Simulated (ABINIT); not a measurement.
Effective mass calculation of PbO (part 1 of 3)

The run: effective mass calculation of PbO (P4/nmm, 4 atoms in the cell). Method and program: Kohn-Sham DFT of a periodic cell, LDA, PseudoDojo NC SR LDA v0.4.1 standard, no spin polarisation (ABINIT 10.8.3).

The structure derives from an entry of the Crystallography Open Database.

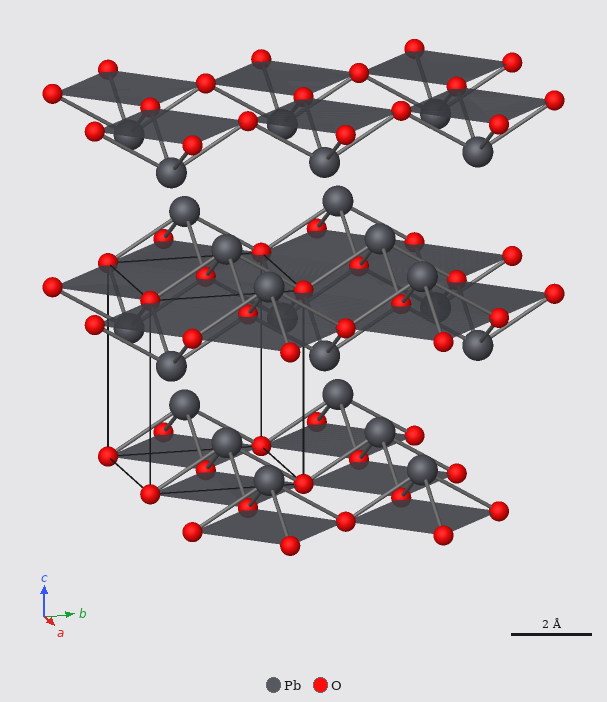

**Figure 1.** The structure (polyhedral view of the cell of the calculation, repeated 2 × 2 × 2, seen slightly off an axis; polyhedra are completed across the faces of the cell). An atom can appear more than once, as a periodic image.

Input
```
ndtset 3

pp_dirpath "./"
pseudos "Pb.upf, O.upf"

acell 7.5400072373 7.5400072373 9.4675278844
rprim
     1.0000000000     0.0000000000     0.0000000000
     0.0000000000     1.0000000000     0.0000000000
     0.0000000000     0.0000000000     1.0000000000
ntypat 2
znucl 82 8
natom 4
typat 1 1 2 2
xred
            1/2            0.0   0.7600000000
            0.0            1/2   0.2400000000
            1/2            1/2            0.0
            0.0            0.0            0.0

ecut 35.0

ixc 7

occopt 1

nstep 80
diemac 6.0

iomode 3
prteig 0
prtebands 0

kptopt1 1
ngkpt1 5 5 4
nshiftk1 1
shiftk1 0.0 0.0 0.0
nband1 20
tolvrs1 1.0e-14
prtden1 1
prtwf1 0

kptopt2 0
nkpt2 2
kpt2
  0.0 0.0 0.0
  0.4000000000 0.4000000000 0.0
istwfk2 2*1
nband2 26
getden2 1
kptopt3 0
nkpt3 2
kpt3
  0.0 0.0 0.0
  0.4000000000 0.4000000000 0.0
istwfk3 2*1
nband3 26
getden3 1

iscf2 -2
nbdbuf2 2
tolwfr2 1.0e-20
nstep2 200

iscf3 -3
getwfk3 2
rfelfd3 2
rfdir3 1 1 1
nqpt3 1
qpt3 0.0 0.0 0.0
tolwfr3 1.0e-20
nbdbuf3 2
nstep3 200
efmas3 1
efmas_bands3 20 20 21 21
efmas_calc_dirs3 1
efmas_n_dirs3 5
efmas_dirs3
  1 0 0
  0 1 0
  0 0 1
  1 1 0
  1 1 1
efmas_ntheta3 60
prtwf3 0
prtden3 0
prtpot3 0
```

Run on 1 thread of Arm Neoverse V2, 24 GiB of memory available, shared host.

Launched with:
```bash
abinit run.abi > log 2>&1
```

Log
```
.Version 10.8.3 of ABINIT
 DATASET    1 : space group P4/n m m (#129); Bravais tP (primitive tetrag.)
================================================================================
 Values of the parameters that define the memory need for DATASET  1.
     intxc =       0    ionmov =       0      iscf =       7    lmnmax =       6
     lnmax =       6     mgfft =      54  mpssoang =       3    mqgrid =    3001
     natom =       4  nloc_mem =       1    nspden =       1   nspinor =       1
    nsppol =       1      nsym =      16    n1xccc =    2501    ntypat =       2
    occopt =       1   xclevel =       1
       mpw =        5338          nfft =      109350          nkpt =          18
================================================================================
================================================================================

 DATASET    2 : space group P4/n m m (#129); Bravais tP (primitive tetrag.)
================================================================================
 Values of the parameters that define the memory need for DATASET  2.
     intxc =       0    ionmov =       0      iscf =      -2    lmnmax =       6
     lnmax =       6     mgfft =      54  mpssoang =       3    mqgrid =    3001
     natom =       4  nloc_mem =       1    nspden =       1   nspinor =       1
    nsppol =       1      nsym =      16    n1xccc =    2501    ntypat =       2
    occopt =       1   xclevel =       1
       mpw =        5336          nfft =      109350          nkpt =           2
================================================================================
================================================================================

 DATASET    3 : space group P4/n m m (#129); Bravais tP (primitive tetrag.)
================================================================================
 Values of the parameters that define the memory need for DATASET  3 (RF).
     intxc =       0      iscf =      -3    lmnmax =      18     lnmax =       6
     mgfft =      54  mpssoang =       3    mqgrid =    3001     natom =       4
  nloc_mem =       1    nspden =       1   nspinor =       1    nsppol =       1
      nsym =      16    n1xccc =    2501    ntypat =       2    occopt =       1
   xclevel =       1
      nfft =      109350          nkpt =           2
================================================================================
================================================================================

--------------------------------------------------------------------------------
------------- Echo of variables that govern the present computation ------------
--------------------------------------------------------------------------------
 -outvars: echo values of preprocessed input variables --------
            acell      7.5400072373E+00  7.5400072373E+00  9.4675278844E+00 Bohr
              amu      2.07200000E+02  1.59994000E+01
           diemac      6.00000000E+00
             ecut      3.50000000E+01 Hartree
           getden1          0
           getden2          1
           getden3          1
           getwfk1          0
           getwfk2          0
           getwfk3          2
             iscf1          7
             iscf2         -2
             iscf3         -3
              ixc           7
           jdtset        1    2    3
           kptopt1          1
           kptopt2          0
           kptopt3          0
         kptrlatt        5    0    0      0    5    0      0    0    4
          kptrlen1     3.77000362E+01
          kptrlen2     3.00000000E+01
          kptrlen3     3.00000000E+01
            natom           4
            nband1         20
            nband2         26
            nband3         26
           nbdbuf1          0
           nbdbuf2          2
           nbdbuf3          2
           ndtset           3
            ngfft          45      45      54
             nkpt1         18
             nkpt2          2
             nkpt3          2
             nqpt1          0
             nqpt2          0
             nqpt3          1
            nstep1         80
            nstep2        200
            nstep3        200
             nsym          16
           ntypat           2
        optdriver1          0
        optdriver2          0
        optdriver3          1
           prtden1          1
           prtden2          1
           prtden3          0
        prtebands           0
           prteig           0
            prtwf1          0
            prtwf2          1
            prtwf3          0
           rfelfd1          0
           rfelfd2          0
           rfelfd3          2
           shiftk1     0.00000000E+00  0.00000000E+00  0.00000000E+00
           shiftk2     5.00000000E-01  5.00000000E-01  5.00000000E-01
           shiftk3     5.00000000E-01  5.00000000E-01  5.00000000E-01
          spgroup         129
           tolvrs1     1.00000000E-14
           tolvrs2     0.00000000E+00
           tolvrs3     0.00000000E+00
           tolwfr1     0.00000000E+00
           tolwfr2     1.00000000E-20
           tolwfr3     1.00000000E-20
            typat      1  1  2  2
           useylm1          0
           useylm2          0
           useylm3          1
           xangst      1.9949999987E+00  0.0000000000E+00  3.8075999974E+00
                       0.0000000000E+00  1.9949999987E+00  1.2023999992E+00
                       1.9949999987E+00  1.9949999987E+00  0.0000000000E+00
                       0.0000000000E+00  0.0000000000E+00  0.0000000000E+00
            xcart      3.7700036187E+00  0.0000000000E+00  7.1953211921E+00
                       0.0000000000E+00  3.7700036187E+00  2.2722066923E+00
                       3.7700036187E+00  3.7700036187E+00  0.0000000000E+00
                       0.0000000000E+00  0.0000000000E+00  0.0000000000E+00
             xred      5.0000000000E-01  0.0000000000E+00  7.6000000000E-01
                       0.0000000000E+00  5.0000000000E-01  2.4000000000E-01
                       5.0000000000E-01  5.0000000000E-01  0.0000000000E+00
                       0.0000000000E+00  0.0000000000E+00  0.0000000000E+00
            znucl       82.00000    8.00000

================================================================================

 chkinp: Checking input parameters for consistency, jdtset=   1.

 chkinp: Checking input parameters for consistency, jdtset=   2.

 chkinp: Checking input parameters for consistency, jdtset=   3.

================================================================================
== DATASET  1 ==================================================================

--- !DatasetInfo
iteration_state: {dtset: 1, }
dimensions: {natom: 4, nkpt: 18, mband: 20, nsppol: 1, nspinor: 1, nspden: 1, mpw: 5338, }
cutoff_energies: {ecut:  35.0, pawecutdg:  -1.0, }
electrons: {nelect:   4.00000000E+01, charge:   0.00000000E+00, occopt:   1.00000000E+00, tsmear:   1.00000000E-02, }
meta: {optdriver: 0, ionmov: 0, optcell: 0, iscf: 7, paral_kgb: 0, }
...

 Exchange-correlation functional for the present dataset will be:
  LDA: Perdew-Wang 92 LSD fit to Ceperley-Alder data - ixc=7
  J.P.Perdew and Y.Wang, PRB 45, 13244 (1992)

 Real(R)+Recip(G) space primitive vectors, cartesian coordinates (Bohr,Bohr^-1):
 R(1)=  7.5400072  0.0000000  0.0000000  G(1)=  0.1326259  0.0000000  0.0000000
 R(2)=  0.0000000  7.5400072  0.0000000  G(2)=  0.0000000  0.1326259  0.0000000
 R(3)=  0.0000000  0.0000000  9.4675279  G(3)=  0.0000000  0.0000000  0.1056242
 Unit cell volume ucvol=  5.3824514E+02 bohr^3
 Angles (23,13,12)=  9.00000000E+01  9.00000000E+01  9.00000000E+01 degrees

 getcut: wavevector=  0.0000  0.0000  0.0000  ngfft=  45  45  54
         ecut(hartree)=     35.000   => boxcut(ratio)=   2.14170

--- Pseudopotential description ------------------------------------------------
- pspini: atom type   1  psp file is ./Pb.upf
  82.00000  14.00000  180309                  znucl, zion, pspdat
12 -1012 2 -1 1638                            pspcod,pspxc,lmax,lloc,mmax
     nproj     2     2     2

- pspini: atom type   2  psp file is ./O.upf
   8.00000   6.00000  201201                  znucl, zion, pspdat
12 -1012 2 -1 926                             pspcod,pspxc,lmax,lloc,mmax
     nproj     2     2     1

   4.03335606E+03                                ecore*ucvol(ha*bohr**3)
--------------------------------------------------------------------------------

================================================================================

--- !BeginCycle
iteration_state: {dtset: 1, }
solver: {iscf: 7, nstep: 80, nline: 4, wfoptalg: 0, }
tolerances: {tolvrs: 1.00E-14, }
...

     iter   Etot(hartree)      deltaE(h)  residm     vres2
 ETOT  1  -172.30990349799    -1.723E+02 2.567E-01 1.503E+02
 ETOT  2  -173.47013603319    -1.160E+00 4.942E-02 7.057E+02
 ETOT  3  -173.50911675820    -3.898E-02 1.830E-03 3.319E+02
 ETOT  4  -173.49733048686     1.179E-02 1.573E-04 2.789E+02
 ETOT  5  -173.52019321442    -2.286E-02 9.013E-04 9.829E+01
 ETOT  6  -173.53353097157    -1.334E-02 2.047E-04 4.618E+00
 ETOT  7  -173.53420668360    -6.757E-04 9.911E-06 3.649E-01
 ETOT  8  -173.53424730119    -4.062E-05 1.423E-06 1.030E-03
 ETOT  9  -173.53424702940     2.718E-07 7.435E-08 6.133E-03
 ETOT 10  -173.53424783935    -8.100E-07 2.574E-08 6.545E-05
 ETOT 11  -173.53424785165    -1.230E-08 1.852E-09 1.135E-07
 ETOT 12  -173.53424785221    -5.563E-10 6.579E-10 6.615E-07
 ETOT 13  -173.53424785237    -1.671E-10 7.452E-11 2.643E-09
 ETOT 14  -173.53424785239    -1.702E-11 2.563E-11 2.067E-09
 ETOT 15  -173.53424785239     4.832E-13 3.675E-12 1.542E-10
 ETOT 16  -173.53424785239    -1.023E-12 1.242E-12 1.150E-11
 ETOT 17  -173.53424785239     7.390E-13 1.858E-13 9.635E-13
 ETOT 18  -173.53424785239    -1.762E-12 6.348E-14 5.321E-14
 ETOT 19  -173.53424785239    -1.137E-13 9.494E-15 2.108E-14
 ETOT 20  -173.53424785239    -5.684E-14 3.224E-15 3.159E-15

 At SCF step   20       vres2   =  3.16E-15 < tolvrs=  1.00E-14 =>converged.

 Cartesian components of stress tensor (hartree/bohr^3)
  sigma(1 1)=  1.33637227E-04  sigma(3 2)=  0.00000000E+00
  sigma(2 2)=  1.33637227E-04  sigma(3 1)=  0.00000000E+00
  sigma(3 3)=  1.35159895E-04  sigma(2 1)=  0.00000000E+00

--- !ResultsGS
iteration_state: {dtset: 1, }
comment   : Summary of ground state results
lattice_vectors:
- [  7.5400072,   0.0000000,   0.0000000, ]
- [  0.0000000,   7.5400072,   0.0000000, ]
- [  0.0000000,   0.0000000,   9.4675279, ]
lattice_lengths: [   7.54001,    7.54001,    9.46753, ]
lattice_angles: [ 90.000,  90.000,  90.000, ] # degrees, (23, 13, 12)
lattice_volume:   5.3824514E+02
convergence: {deltae: -5.684E-14, res2:  3.159E-15, residm:  3.224E-15, diffor: null, }
etotal    :  -1.73534248E+02
entropy   :   0.00000000E+00
fermie    :   1.20062756E-01
cartesian_stress_tensor: # hartree/bohr^3
- [  1.33637227E-04,   0.00000000E+00,   0.00000000E+00, ]
- [  0.00000000E+00,   1.33637227E-04,   0.00000000E+00, ]
- [  0.00000000E+00,   0.00000000E+00,   1.35159895E-04, ]
pressure_GPa:  -3.9467E+00
xred      :
- [  5.0000E-01,   0.0000E+00,   7.6000E-01, Pb]
- [  0.0000E+00,   5.0000E-01,   2.4000E-01, Pb]
- [  5.0000E-01,   5.0000E-01,   0.0000E+00,  O]
- [  0.0000E+00,   0.0000E+00,   0.0000E+00,  O]
cartesian_forces: # hartree/bohr
- [ -0.00000000E+00,  -0.00000000E+00,   1.07234025E-02, ]
- [ -0.00000000E+00,  -0.00000000E+00,  -1.07234025E-02, ]
- [ -0.00000000E+00,  -0.00000000E+00,  -0.00000000E+00, ]
- [ -0.00000000E+00,  -0.00000000E+00,  -0.00000000E+00, ]
force_length_stats: {min:   0.00000000E+00, max:   1.07234025E-02, mean:   5.36170126E-03, }
...

 Integrated electronic density in atomic spheres:
 ------------------------------------------------
 Atom  Sphere_radius  Integrated_density
    1        2.00000         10.04083594
    2        2.00000         10.04083594
    3        2.00000          6.08932571
    4        2.00000          6.07711189
================================================================================

 ----iterations are completed or convergence reached----

 Mean square residual over all n,k,spin=   10.084E-18; max=  32.242E-16
 reduced coordinates (array xred) for    4 atoms
       0.500000000000      0.000000000000      0.760000000000
       0.000000000000      0.500000000000      0.240000000000
       0.500000000000      0.500000000000      0.000000000000
       0.000000000000      0.000000000000      0.000000000000
 rms dE/dt=  4.1447E-02; max dE/dt=  1.0152E-01; dE/dt below (all hartree)
    1       0.000000000000      0.000000000000     -0.101524112305
    2       0.000000000000      0.000000000000      0.101524112305
    3       0.000000000000      0.000000000000      0.000000000000
    4       0.000000000000      0.000000000000      0.000000000000

 cartesian coordinates (angstrom) at end:
    1      1.99499999865799     0.00000000000000     3.80759999742689
    2      0.00000000000000     1.99499999865799     1.20239999918744
    3      1.99499999865799     1.99499999865799     0.00000000000000
    4      0.00000000000000     0.00000000000000     0.00000000000000

 cartesian forces (hartree/bohr) at end:
    1     -0.00000000000000    -0.00000000000000     0.01072340251277
    2     -0.00000000000000    -0.00000000000000    -0.01072340251277
    3     -0.00000000000000    -0.00000000000000    -0.00000000000000
    4     -0.00000000000000    -0.00000000000000    -0.00000000000000
 frms,max,avg= 4.3778107E-03 1.0723403E-02   0.000E+00  0.000E+00  0.000E+00 h/b

 cartesian forces (eV/Angstrom) at end:
    1     -0.00000000000000    -0.00000000000000     0.55141952796130
    2     -0.00000000000000    -0.00000000000000    -0.55141952796130
    3     -0.00000000000000    -0.00000000000000    -0.00000000000000
    4     -0.00000000000000    -0.00000000000000    -0.00000000000000
 frms,max,avg= 2.2511608E-01 5.5141953E-01   0.000E+00  0.000E+00  0.000E+00 e/A
 length scales=  7.540007237300  7.540007237300  9.467527884400 bohr
              =  3.989999997316  3.989999997316  5.009999996614 angstroms
 Fermi (or HOMO) energy (hartree) =   0.12006   Average Vxc (hartree)=  -0.38872
 Eigenvalues (hartree) for nkpt=  18  k points:
 kpt#   1, nband= 20, wtk=  0.01000, kpt=  0.0000  0.0000  0.0000 (reduced coord)
  -0.53911   -0.52125   -0.46271   -0.46271   -0.46039   -0.45947   -0.45649   -0.45434
  -0.45427   -0.45427   -0.45280   -0.39949   -0.14433   -0.12638   -0.03247   -0.03247
   0.06119    0.06409    0.06409    0.12006
 prteigrs : prtvol=0 or 1, do not print more k-points.

--- !EnergyTerms
iteration_state     : {dtset: 1, }
comment             : Components of total free energy in Hartree
kinetic             :  9.11374543908119E+01
hartree             :  4.04287068078158E+01
xc                  : -4.77199028385090E+01
Ewald energy        : -1.13569001609615E+02
psp_core            :  7.49352990104546E+00
local_psp           : -1.17396389316795E+02
non_local_psp       : -3.39086451871472E+01
total_energy        : -1.73534247852393E+02
total_energy_eV     : -4.72210744521727E+03
band_energy         : -1.13161507238599E+01
...

 Cartesian components of stress tensor (hartree/bohr^3)
  sigma(1 1)=  1.33637227E-04  sigma(3 2)=  0.00000000E+00
  sigma(2 2)=  1.33637227E-04  sigma(3 1)=  0.00000000E+00
  sigma(3 3)=  1.35159895E-04  sigma(2 1)=  0.00000000E+00

-Cartesian components of stress tensor (GPa)         [Pressure= -3.9467E+00 GPa]
- sigma(1 1)=  3.93174296E+00  sigma(3 2)=  0.00000000E+00
- sigma(2 2)=  3.93174296E+00  sigma(3 1)=  0.00000000E+00
- sigma(3 3)=  3.97654140E+00  sigma(2 1)=  0.00000000E+00

================================================================================
== DATASET  2 ==================================================================

--- !DatasetInfo
iteration_state: {dtset: 2, }
dimensions: {natom: 4, nkpt: 2, mband: 26, nsppol: 1, nspinor: 1, nspden: 1, mpw: 5336, }
cutoff_energies: {ecut:  35.0, pawecutdg:  -1.0, }
electrons: {nelect:   4.00000000E+01, charge:   0.00000000E+00, occopt:   1.00000000E+00, tsmear:   1.00000000E-02, }
meta: {optdriver: 0, ionmov: 0, optcell: 0, iscf: -2, paral_kgb: 0, }
...

 mkfilename : getden/=0, take file _DEN from output of DATASET   1.

 Exchange-correlation functional for the present dataset will be:
  LDA: Perdew-Wang 92 LSD fit to Ceperley-Alder data - ixc=7
  J.P.Perdew and Y.Wang, PRB 45, 13244 (1992)
```
